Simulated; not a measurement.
# Cl_N (0) in a 54-atom cell of GaN (F-43m)

Wanted: the geometry of Cl_N at charge 0 in GaN (F-43m), and the states that it brings. We take a cell of 54 host atoms with 1 N taken out and 1 Cl put in.

Method: plane-wave PAW DFT, r2SCAN and PBEsol; relaxation and single points of a defect supercell.

**1. Starting point**

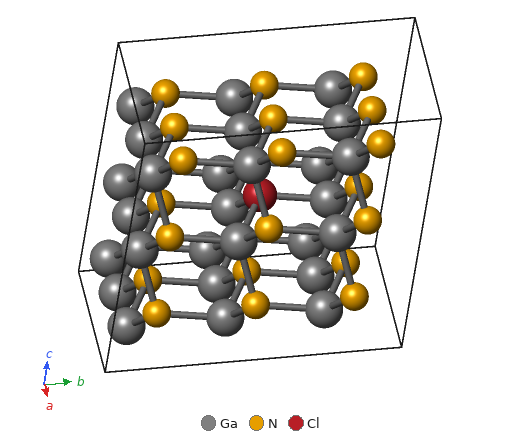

The cell as given, slightly off an axis (gallium grey, nitrogen orange, chlorine red).

The cell holds 54 atoms: 27 Ga, 26 N and 1 Cl. Its edges and angles: a = 9.542 Å, b = 9.542 Å, c = 9.542 Å, α = 60.0°, β = 60.0°, γ = 60.0°. It derives from GaN (space group F-43m). Nearest the centre at fractional (0.417, 0.417, 0.417): Cl28 at 0.00 Å, Ga45 at 1.95 Å, Ga33 at 1.95 Å, Ga29 at 1.95 Å, Ga27 at 1.95 Å, N46 at 3.18 Å, N34 at 3.18 Å, N44 at 3.18 Å.

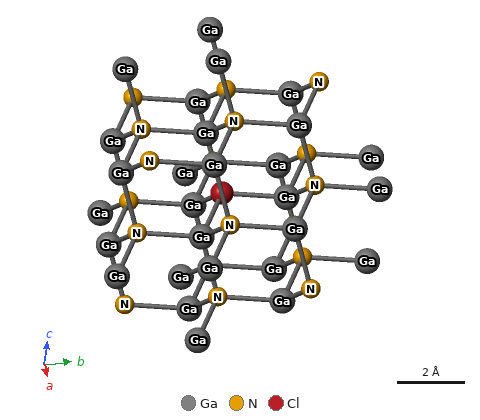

The atoms within 5 Å of the centre.

Coordinates:

```xyz
54
Lattice="0.0000 6.7473 6.7473 6.7473 0.0000 6.7473 6.7473 6.7473 0.0000" Properties=species:S:1:pos:R:3 pbc="T T T"
Ga    0.0000    0.0000    0.0000
N     1.1245    1.1245    1.1245
Ga    2.2491    2.2491    0.0000
N     3.3736    3.3736    1.1245
Ga    4.4982    4.4982    0.0000
N     5.6227    5.6227    1.1245
Ga    2.2491    0.0000    2.2491
N     3.3736    1.1245    3.3736
Ga    4.4982    2.2491    2.2491
N     5.6227    3.3736    3.3736
Ga    6.7473    4.4982    2.2491
N     7.8718    5.6227    3.3736
Ga    4.4982    0.0000    4.4982
N     5.6227    1.1245    5.6227
Ga    6.7473    2.2491    4.4982
N     7.8718    3.3736    5.6227
Ga    8.9964    4.4982    4.4982
N    10.1209    5.6227    5.6227
Ga    0.0000    2.2491    2.2491
N     1.1245    3.3736    3.3736
Ga    2.2491    4.4982    2.2491
N     3.3736    5.6227    3.3736
Ga    4.4982    6.7473    2.2491
N     5.6227    7.8718    3.3736
Ga    2.2491    2.2491    4.4982
N     3.3736    3.3736    5.6227
Ga    4.4982    4.4982    4.4982
Cl    5.6227    5.6227    5.6227
Ga    6.7473    6.7473    4.4982
N     7.8718    7.8718    5.6227
Ga    4.4982    2.2491    6.7473
N     5.6227    3.3736    7.8718
Ga    6.7473    4.4982    6.7473
N     7.8718    5.6227    7.8718
Ga    8.9964    6.7473    6.7473
N    10.1209    7.8718    7.8718
Ga    0.0000    4.4982    4.4982
N     1.1245    5.6227    5.6227
Ga    2.2491    6.7473    4.4982
N     3.3736    7.8718    5.6227
Ga    4.4982    8.9964    4.4982
N     5.6227   10.1209    5.6227
Ga    2.2491    4.4982    6.7473
N     3.3736    5.6227    7.8718
Ga    4.4982    6.7473    6.7473
N     5.6227    7.8718    7.8718
Ga    6.7473    8.9964    6.7473
N     7.8718   10.1209    7.8718
Ga    4.4982    4.4982    8.9964
N     5.6227    5.6227   10.1209
Ga    6.7473    6.7473    8.9964
N     7.8718    7.8718   10.1209
Ga    8.9964    8.9964    8.9964
N    10.1209   10.1209   10.1209
```

Known beforehand: the electronic dielectric constant, 6.00, and the static one, 10.56, computed on the host (DFPT, PBEsol, on the r2SCAN cell), and a cell off the functional's own equilibrium shifts the ionic part.

The cell's shortest repeat is 9.5 Å.

**2. Relaxation, r2SCAN**

Random displacements of about 0.05 Å break the site symmetry at the start, so that the relaxation can reach a distorted minimum if there is one. Forces are taken on a 2×2×2 shifted mesh.

q0.relax/input.yaml reads:

```yaml
crystal:
  lattice:
    - [0.0, 6.74729083, 6.74729083]
    - [6.74729083, 0.0, 6.74729083]
    - [6.74729083, 6.74729083, 0.0]
  atoms:
    - { symbol: Ga, position: [0.0, 0.0, 0.0] }
    - { symbol: "N", position: [0.08333333, 0.08333333, 0.08333333] }
    - { symbol: Ga, position: [0.0, 0.0, 0.33333333] }
    - { symbol: "N", position: [0.08333333, 0.08333333, 0.41666667] }
    - { symbol: Ga, position: [0.0, 0.0, 0.66666667] }
    - { symbol: "N", position: [0.08333333, 0.08333333, 0.75] }
    - { symbol: Ga, position: [0.0, 0.33333333, 0.0] }
    - { symbol: "N", position: [0.08333333, 0.41666667, 0.08333333] }
    - { symbol: Ga, position: [0.0, 0.33333333, 0.33333333] }
    - { symbol: "N", position: [0.08333333, 0.41666667, 0.41666667] }
    - { symbol: Ga, position: [0.0, 0.33333333, 0.66666667] }
    - { symbol: "N", position: [0.08333333, 0.41666667, 0.75] }
    - { symbol: Ga, position: [0.0, 0.66666667, 0.0] }
    - { symbol: "N", position: [0.08333333, 0.75, 0.08333333] }
    - { symbol: Ga, position: [0.0, 0.66666667, 0.33333333] }
    - { symbol: "N", position: [0.08333333, 0.75, 0.41666667] }
    - { symbol: Ga, position: [0.0, 0.66666667, 0.66666667] }
    - { symbol: "N", position: [0.08333333, 0.75, 0.75] }
    - { symbol: Ga, position: [0.33333333, 0.0, 0.0] }
    - { symbol: "N", position: [0.41666667, 0.08333333, 0.08333333] }
    - { symbol: Ga, position: [0.33333333, 0.0, 0.33333333] }
    - { symbol: "N", position: [0.41666667, 0.08333333, 0.41666667] }
    - { symbol: Ga, position: [0.33333333, 0.0, 0.66666667] }
    - { symbol: "N", position: [0.41666667, 0.08333333, 0.75] }
    - { symbol: Ga, position: [0.33333333, 0.33333333, 0.0] }
    - { symbol: "N", position: [0.41666667, 0.41666667, 0.08333333] }
    - { symbol: Ga, position: [0.33333333, 0.33333333, 0.33333333] }
    - { symbol: Cl, position: [0.41666667, 0.41666667, 0.41666667] }
    - { symbol: Ga, position: [0.33333333, 0.33333333, 0.66666667] }
    - { symbol: "N", position: [0.41666667, 0.41666667, 0.75] }
    - { symbol: Ga, position: [0.33333333, 0.66666667, 0.0] }
    - { symbol: "N", position: [0.41666667, 0.75, 0.08333333] }
    - { symbol: Ga, position: [0.33333333, 0.66666667, 0.33333333] }
    - { symbol: "N", position: [0.41666667, 0.75, 0.41666667] }
    - { symbol: Ga, position: [0.33333333, 0.66666667, 0.66666667] }
    - { symbol: "N", position: [0.41666667, 0.75, 0.75] }
    - { symbol: Ga, position: [0.66666667, 0.0, 0.0] }
    - { symbol: "N", position: [0.75, 0.08333333, 0.08333333] }
    - { symbol: Ga, position: [0.66666667, 0.0, 0.33333333] }
    - { symbol: "N", position: [0.75, 0.08333333, 0.41666667] }
    - { symbol: Ga, position: [0.66666667, 0.0, 0.66666667] }
    - { symbol: "N", position: [0.75, 0.08333333, 0.75] }
    - { symbol: Ga, position: [0.66666667, 0.33333333, 0.0] }
    - { symbol: "N", position: [0.75, 0.41666667, 0.08333333] }
    - { symbol: Ga, position: [0.66666667, 0.33333333, 0.33333333] }
    - { symbol: "N", position: [0.75, 0.41666667, 0.41666667] }
    - { symbol: Ga, position: [0.66666667, 0.33333333, 0.66666667] }
    - { symbol: "N", position: [0.75, 0.41666667, 0.75] }
    - { symbol: Ga, position: [0.66666667, 0.66666667, 0.0] }
    - { symbol: "N", position: [0.75, 0.75, 0.08333333] }
    - { symbol: Ga, position: [0.66666667, 0.66666667, 0.33333333] }
    - { symbol: "N", position: [0.75, 0.75, 0.41666667] }
    - { symbol: Ga, position: [0.66666667, 0.66666667, 0.66666667] }
    - { symbol: "N", position: [0.75, 0.75, 0.75] }
  host:
    repeats: [3, 3, 3]
    atoms:
      - { symbol: Ga, position: [0.0, 0.0, 0.0] }
      - { symbol: "N", position: [0.25, 0.25, 0.25] }
basis:
  ecutwfc: 500
  xc_grid: 2
hamiltonian:
  xc: r2scan
  pseudopotentials: { kind: paw, paw: { folder: soft_1 } }
kpoints:
  mp_grid: { grid: [2, 2, 2], shift: [0.5, 0.5, 0.5] }
scf:
  occupations: { method: fixed }
  max_iter: 100
output:
  forces: true
  charged_corrections:
    epsilon: 6.0
    static_epsilon: 10.56
    defect_position: [0.416667, 0.416667, 0.416667]
relax:
  f_tol: 0.02
  max_steps: 80
  random_displacement: { amplitude: 0.05, seed: 5432 }
checkpoint:
  write: "../q0.relax.run"
  compress: false
  write_wavefunctions: true
  write_every: 100000
```

The run is started by

```bash
> dft run input.yaml --threads 4 --pin off --max-ram 15073MiB --backend cpu --events-out ev --progress --plain --runs-dir out
```

Numbers of over 12 decimals in the logs are rounded to 6 here.

Output:

```text
[... repeated set-up lines and file paths are left out, and long positions are rounded to six places ...]
Engine: dft, x86_64-unknown-linux-gnu
Pseudopotentials: kind: paw
Pseudopotential: Ga, paw, valence charge 13, recommended cutoff 500 eV (meta_gga), soft_1/Ga.paw
Pseudopotential: N, paw, valence charge 5, recommended cutoff 500 eV (meta_gga), soft_1/N.paw
Pseudopotential: Cl, paw, valence charge 7, recommended cutoff 500 eV (meta_gga), soft_1/Cl.paw
Functional definition: r2SCAN
  parameter k0 = 0.174
  parameter k1 = 0.065
  parameter a1 = 4.9479
  exchange = r2scan_x(k0 = k0, k1 = k1, a1 = a1)
  correlation = r2scan_c
Crystal: 54 atoms, lattice volume = 614.353 Å³
Basis set: ecut = 500 eV, 15593 PW (Γ), exchange–correlation on 144×144×144 points (8 copies of the dense FFT grid, shifted against one another)
Bands: 298, of which v1, the nominal top of the filled ones, is band 244 counted from 1 (243 counted from 0)
Symmetry: 1 space group operations
k-points: 4 of 8 (time reversal used)
Non-local potential: Ga, projectors of the file, l = 0: 2, l = 1: 2, l = 2: 3, l = 3: 1
Non-local potential: N, projectors of the file, l = 0: 2, l = 1: 2, l = 2: 1
Non-local potential: Cl, projectors of the file, l = 0: 2, l = 1: 2, l = 2: 1
PAW form: soft (Blöchl's): semilocal exchange-correlation on the pseudo side does not see the compensation charge
PAW frozen core: Ga, regenerated for the run's functional (the file was generated under x = pbe(κ = 0.804, μ = 0.219515), c = pbe(β = 0.066725))
PAW frozen core: N, regenerated for the run's functional (the file was generated under x = pbe(κ = 0.804, μ = 0.219515), c = pbe(β = 0.066725))
PAW frozen core: Cl, regenerated for the run's functional (the file was generated under x = pbe(κ = 0.804, μ = 0.219515), c = pbe(β = 0.066725))
PAW one-centre angular grid: Ga, 590 points (default); XC on 160 Gauss nodes
PAW one-centre angular grid: N, 302 points (default); XC on 160 Gauss nodes
PAW one-centre angular grid: Cl, 302 points (default); XC on 160 Gauss nodes
Initial density: superposition of atomic densities (chi_scale 0.1, normalization cell, long waves kept (reshape's long-wave potential 0.07 eV rms))
Initial wavefunctions: pseudopotential atomic-orbital guess
Functional: x = r2scan, c = r2scan; τ floored in thin density (d = 2e-4 eV/Å³)
SCF iter   1: F=—  HF=-113465.031388 eV  |F-HF|=—  |Δ(HF+E_count)|=         —  Δρ=1.18e-1  dr2=8.78e1  dr2_τ=8.06e0  ethr=3.10e-3  ⟨swp⟩=5.0  Hψ=3186  notcnv=0  defer=200
preconditioner: auto → Resta (q_TF=auto, 2.626 Å⁻¹)  ε∞=4.4  [insulator: Δε(μ)=0.586 eV  Ē_g=17.909 eV  n_scr=168 (ndim 8)  ℏωp=33.1 eV  f_vac=0.000  ε∞_Penn≈4.4]
SCF iter   2: F=—  HF=-113446.211857 eV  |F-HF|=—  |Δ(HF+E_count)|=    1.88e1  Δρ=5.18e-2  dr2=9.97e0  dr2_τ=1.30e0  ethr=3.10e-3  ⟨swp⟩=4.0  Hψ=2338  notcnv=0  defer=205
SCF iter   3: F=—  HF=-113446.809212 eV  |F-HF|=—  |Δ(HF+E_count)|=   5.97e-1  Δρ=1.96e-2  dr2=1.63e0  dr2_τ=1.05e-1  ethr=2.04e-3  ⟨swp⟩=3.0  Hψ=1599  notcnv=0  defer=205
SCF iter   4: F=—  HF=-113446.725819 eV  |F-HF|=—  |Δ(HF+E_count)|=   8.34e-2  Δρ=3.72e-3  dr2=6.68e-2  dr2_τ=9.03e-3  ethr=3.35e-4  ⟨swp⟩=2.8  Hψ=2138  notcnv=0  defer=208
SCF iter   5: F=—  HF=-113446.759026 eV  |F-HF|=—  |Δ(HF+E_count)|=   3.32e-2  Δρ=2.36e-3  dr2=1.88e-2  dr2_τ=7.69e-4  ethr=1.37e-5  ⟨swp⟩=2.8  Hψ=1980  notcnv=0  defer=208
SCF iter   6: F=—  HF=-113446.755171 eV  |F-HF|=—  |Δ(HF+E_count)|=   3.85e-3  Δρ=4.65e-4  dr2=1.67e-3  dr2_τ=1.21e-4  ethr=3.86e-6  ⟨swp⟩=2.0  Hψ=2057  notcnv=0  defer=208
SCF iter   7: F=—  HF=-113446.754409 eV  |F-HF|=—  |Δ(HF+E_count)|=   7.63e-4  Δρ=1.34e-4  dr2=8.35e-5  dr2_τ=7.54e-6  ethr=3.42e-7  ⟨swp⟩=2.0  Hψ=2155  notcnv=0  defer=208
SCF iter   8: F=—  HF=-113446.754499 eV  |F-HF|=—  |Δ(HF+E_count)|=   9.07e-5  Δρ=7.15e-5  dr2=2.75e-5  dr2_τ=4.28e-6  ethr=2.05e-9  ⟨swp⟩=5.2  Hψ=4199  notcnv=0
SCF iter   9: F=-113446.754503 eV  HF=-113446.754504 eV  |F-HF|=2.83e-7  |Δ(HF+E_count)|=   4.44e-6  Δρ=1.97e-5  dr2=1.87e-6  dr2_τ=1.46e-7  ethr=2.05e-9  ⟨swp⟩=4.8  Hψ=4116  notcnv=0
SCF 1 converged in 9 iterations: F = -113446.754503 eV  dr2 = 1.87e-6
  greatest PAW one-centre occupation: 0.994 electrons in one spin orbital (limit 2), on the Ga atom at site 40 (counted from 0), in its partial waves of l = 2
relax step   1: F+E_penalty+E_count = -113446.75450340 eV  Δ(F+E_penalty+E_count) = +0.000e0 eV  max|allowed force component| = 7.160e0 eV/Å  Δτ_max = 0.0000 Å  (9 SCF iters, dr2 threshold 1.00e-5 eV, accepted)
[... the SCF cycles and remarks between the steps are left out from here to the last step ...]
relax step   2: F+E_penalty+E_count = -113452.56076310 eV  Δ(F+E_penalty+E_count) = -5.806e0 eV  max|allowed force component| = 3.064e0 eV/Å  Δτ_max = 0.1981 Å  (7 SCF iters, dr2 threshold 1.00e-4 eV, accepted)
relax step   3: F+E_penalty+E_count = -113454.24819257 eV  Δ(F+E_penalty+E_count) = -1.687e0 eV  max|allowed force component| = 1.983e0 eV/Å  Δτ_max = 0.2000 Å  (6 SCF iters, dr2 threshold 1.00e-4 eV, accepted)
relax step   4: F+E_penalty+E_count = -113455.12954841 eV  Δ(F+E_penalty+E_count) = -8.814e-1 eV  max|allowed force component| = 5.347e-1 eV/Å  Δτ_max = 0.1709 Å  (6 SCF iters, dr2 threshold 1.00e-4 eV, accepted)
relax step   5: F+E_penalty+E_count = -113455.18816357 eV  Δ(F+E_penalty+E_count) = -5.862e-2 eV  max|allowed force component| = 5.496e-1 eV/Å  Δτ_max = 0.1787 Å  (7 SCF iters, dr2 threshold 2.08e-5 eV, accepted)
relax step   6: F+E_penalty+E_count = -113455.25293486 eV  Δ(F+E_penalty+E_count) = -6.477e-2 eV  max|allowed force component| = 2.450e-1 eV/Å  Δτ_max = 0.2000 Å  (7 SCF iters, dr2 threshold 2.20e-5 eV, accepted)
relax step   7: F+E_penalty+E_count = -113455.28953437 eV  Δ(F+E_penalty+E_count) = -3.660e-2 eV  max|allowed force component| = 1.634e-1 eV/Å  Δτ_max = 0.0677 Å  (7 SCF iters, dr2 threshold 1.19e-5 eV, accepted)
relax step   8: F+E_penalty+E_count = -113455.32743304 eV  Δ(F+E_penalty+E_count) = -3.790e-2 eV  max|allowed force component| = 4.338e-1 eV/Å  Δτ_max = 0.1262 Å  (7 SCF iters, dr2 threshold 5.31e-6 eV, accepted)
relax step   9: F+E_penalty+E_count = -113455.24064760 eV  Δ(F+E_penalty+E_count) = +8.679e-2 eV  max|allowed force component| = 1.017e0 eV/Å  Δτ_max = 0.1805 Å  (6 SCF iters, dr2 threshold 8.37e-5 eV, rejected (line search))
relax step  10: F+E_penalty+E_count = -113455.40076923 eV  Δ(F+E_penalty+E_count) = -7.334e-2 eV  max|allowed force component| = 3.825e-1 eV/Å  Δτ_max = 0.0317 Å  (10 SCF iters, accepted)
relax step  11: F+E_penalty+E_count = -113455.38510579 eV  Δ(F+E_penalty+E_count) = +1.566e-2 eV  max|allowed force component| = 5.016e-1 eV/Å  Δτ_max = 0.1000 Å  (6 SCF iters, dr2 threshold 1.00e-4 eV, rejected (line search))
relax step  12: F+E_penalty+E_count = -113455.48154335 eV  Δ(F+E_penalty+E_count) = -8.077e-2 eV  max|allowed force component| = 1.040e-1 eV/Å  Δτ_max = 0.0415 Å  (9 SCF iters, accepted)
relax step  13: F+E_penalty+E_count = -113455.48521465 eV  Δ(F+E_penalty+E_count) = -3.671e-3 eV  max|allowed force component| = 5.447e-2 eV/Å  Δτ_max = 0.0130 Å  (6 SCF iters, dr2 threshold 8.01e-7 eV, accepted)
relax step  14: F+E_penalty+E_count = -113455.48575653 eV  Δ(F+E_penalty+E_count) = -5.419e-4 eV  max|allowed force component| = 2.238e-2 eV/Å  Δτ_max = 0.0060 Å  (7 SCF iters, accepted)
SCF iter   1: F=—  HF=-113455.485875 eV  |F-HF|=—  |Δ(HF+E_count)|=         —  Δρ=4.33e-4  dr2=1.26e-3  dr2_τ=6.25e-4  ethr=1.33e-6  ⟨swp⟩=4.0  Hψ=2708  notcnv=0  defer=208
SCF iter   2: F=—  HF=-113455.486004 eV  |F-HF|=—  |Δ(HF+E_count)|=   1.29e-4  Δρ=2.00e-4  dr2=1.17e-4  dr2_τ=6.41e-6  ethr=2.59e-7  ⟨swp⟩=2.0  Hψ=2281  notcnv=0  defer=197
SCF iter   3: F=—  HF=-113455.485996 eV  |F-HF|=—  |Δ(HF+E_count)|=   8.30e-6  Δρ=6.05e-5  dr2=1.61e-5  dr2_τ=1.79e-6  ethr=2.39e-8  ⟨swp⟩=2.0  Hψ=1896  notcnv=0  defer=197
SCF iter   4: F=—  HF=-113455.485945 eV  |F-HF|=—  |Δ(HF+E_count)|=   5.14e-5  Δρ=1.75e-5  dr2=2.11e-6  dr2_τ=1.10e-7  ethr=3.30e-9  ⟨swp⟩=2.0  Hψ=1899  notcnv=0  defer=197
SCF iter   5: F=—  HF=-113455.485946 eV  |F-HF|=—  |Δ(HF+E_count)|=   8.47e-7  Δρ=7.88e-6  dr2=3.46e-7  dr2_τ=1.14e-8  ethr=4.33e-10  ⟨swp⟩=2.0  Hψ=1971  notcnv=0  defer=197
SCF iter   6: F=-113455.485945 eV  HF=-113455.485945 eV  |F-HF|=5.26e-8  |Δ(HF+E_count)|=   6.87e-8  Δρ=2.48e-6  dr2=4.57e-8  dr2_τ=4.97e-9  ethr=2.05e-11  ⟨swp⟩=5.0  Hψ=4095  notcnv=0
SCF 15 converged in 6 iterations: F = -113455.485945 eV  dr2 = 4.57e-8
relax step  15: F+E_penalty+E_count = -113455.48594543 eV  Δ(F+E_penalty+E_count) = -1.889e-4 eV  max|allowed force component| = 1.604e-2 eV/Å  Δτ_max = 0.0060 Å  (6 SCF iters, accepted)
NSCF: frozen V_eff on 4 k-points
the band table was solved once a step of the walk had ended and its energy, with any forces and stress, was formed, with the checks that follow a solve (4819 applications of the Hamiltonian). They found nothing against the state; [...]
iter 1 solved again at ethr=9.35e-12 eV; its pass at ethr=3.10e-3 eV (dr2=4.56e-8 eV) is discarded
SCF iter   1: F=—  HF=-113455.485945 eV  |F-HF|=—  |Δ(HF+E_count)|=         —  Δρ=2.48e-6  dr2=4.57e-8  dr2_τ=4.97e-9  ethr=9.35e-12  ⟨swp⟩=1.0  Hψ=3312  notcnv=0
SCF iter   2: F=-113455.485945 eV  HF=-113455.485945 eV  |F-HF|=1.40e-9  |Δ(HF+E_count)|=   1.25e-8  Δρ=1.32e-6  dr2=1.28e-8  dr2_τ=6.55e-10  ethr=9.35e-12  ⟨swp⟩=4.0  Hψ=3706  notcnv=0
SCF 16 converged in 2 iterations: F = -113455.485945 eV  dr2 = 1.28e-8
NSCF: frozen V_eff on 4 k-points
the band table was solved once a step of the walk had ended and its energy, with any forces and stress, was formed, with the checks that follow a solve (3576 applications of the Hamiltonian). They found nothing against the state; [...]
SCF converged after 2 iterations
Free energy (F): -113455.485945 eV
Harris-Foulkes:  -113455.485945 eV  (|F-HF|=1.40e-9)
Internal energy: -113455.485945 eV  (E = F + TS)
E sigma→0 (E₀):  -113455.485945 eV
Fermi energy:    12.591207 eV
--- Per-component energies (eV) ---
  E_band       = -323.057836
  E_kinetic    = 6542.722416
  E_local      = -38489.785626  (includes V_loc(G=0)·N_el)
  E_nonlocal   = -1436.512230
  E_hartree    = 24433.517934
  E_xc         = -3183.219443
  E_vxc        = -3839.847416  (∫ρ·V_xc dr)
  E_paw        = -58349.087577  (= ΣΔE_a)
  E_vpaw       = -12175.268723  (= ΣTr[D̂ρ^β])
  E_aug_tail   = 0.000669  (compensation charges beyond the density's cutoff)
  E_vtau       = 208.596210  (kinetic-family band-sum trace: ∫τ·v_τ [+ j·A + Jᵃ·Aᵃ] dr)
  E_ewald      = -42954.584232
  E_core_change = -18.537856  (= ΣΔE_core)
  E_smearing   = -0.000000  (= −TS)
  E_closure    = 0.000000  (closes the sum)
  Σ components = -113455.485945   (vs F -113455.485945, Δ=0.00e0)
--- Forces (eV/Å), atoms counted from 1 ---
  atom   1  Ga    -0.00125505    -0.00226327    -0.00193346
  atom   2  N      0.00394631     0.00206529     0.00398847
  [... 24 atoms left out ...]
  atom  27  Ga    -0.00344541    -0.00018046     0.00033053
  atom  28  Cl    -0.00669820     0.00463182     0.00450895
  atom  29  Ga    -0.00009973     0.00417969    -0.00035329
  atom  30  N     -0.00171825    -0.00077089    -0.00072058
  [... 2 atoms left out ...]
  atom  33  Ga     0.00015924     0.00035989     0.00396821
  atom  34  N     -0.00052087     0.00044980    -0.00073309
  [... 5 atoms left out ...]
  atom  40  N     -0.00031917    -0.00094283     0.00019149
  [... 3 atoms left out ...]
  atom  44  N     -0.00030054    -0.00058878    -0.00072479
  atom  45  Ga    -0.01597884     0.01541384     0.01403615
  atom  46  N      0.00325191    -0.00032973    -0.00039669
  [... 8 atoms left out ...]
  max |Σ_I F_I| component: 1.23e-3 eV/Å
--- Band table (eV) ---
  k-point 0: bands = ["-8.3693", "-7.1358", "-6.7643", "-6.6763", [... 290 left out ...] "19.0911", "19.2505", "19.6831", "19.7505"]
  k-point 1: bands = ["-8.3636", "-7.0004", "-6.8609", "-6.7590", [... 290 left out ...] "18.7692", "19.0274", "19.3268", "19.5128"]
  [... further k-points left out ...]
--- Relaxed structure (15 steps of the walk, 13 accepted, 0 SCFs on fresh bases) ---
  F+E_penalty+E_count = -113455.48594543 eV   max|allowed force component| = 1.604e-2 eV/Å
  atoms:
    - { symbol: Ga, position: [0.000834, -0.000923, -0.001116] }
    - { symbol: N, position: [0.091096, 0.076783, 0.076600] }
    [... 24 atoms left out ...]
    - { symbol: Ga, position: [0.315146, 0.319681, 0.319496] }
    - { symbol: Cl, position: [0.427085, 0.413261, 0.413069] }
    - { symbol: Ga, position: [0.315034, 0.319614, 0.712250] }
    - { symbol: N, position: [0.416960, 0.417194, 0.750914] }
    [... 2 atoms left out ...]
    - { symbol: Ga, position: [0.315025, 0.712451, 0.319423] }
    - { symbol: N, position: [0.416964, 0.751094, 0.417002] }
    [... 5 atoms left out ...]
    - { symbol: N, position: [0.744033, 0.073073, 0.424561] }
    [... 3 atoms left out ...]
    - { symbol: N, position: [0.744040, 0.424744, 0.072886] }
    - { symbol: Ga, position: [0.757722, 0.302966, 0.302771] }
    - { symbol: N, position: [0.744249, 0.424705, 0.424521] }
    [... 8 atoms left out ...]
```

Run time: 15 min. Hardware: 4 threads of Intel Xeon Platinum 8259CL at 2.50GHz (Skylake/Cascade Lake), shared host; peak memory 5.3 GiB.

(Continued in part 2 of 2.)

[Logs are printed without paths, hosts, clocks, repeated set-up lines and the standing remarks that a program may print on its own settings, such as how far it seeks lower states.]

[Hosts, paths, dates, database ids (printed as entryN), source tags and the programs' standing remarks are cut or masked in the printed files.]

[A defect's name tells the site on which it was built; relaxed atoms can leave that site.]

[For some hosts the program warned that the k-mesh of the response run may be too coarse for force constants and the static dielectric constant; such warnings are not shown here.]
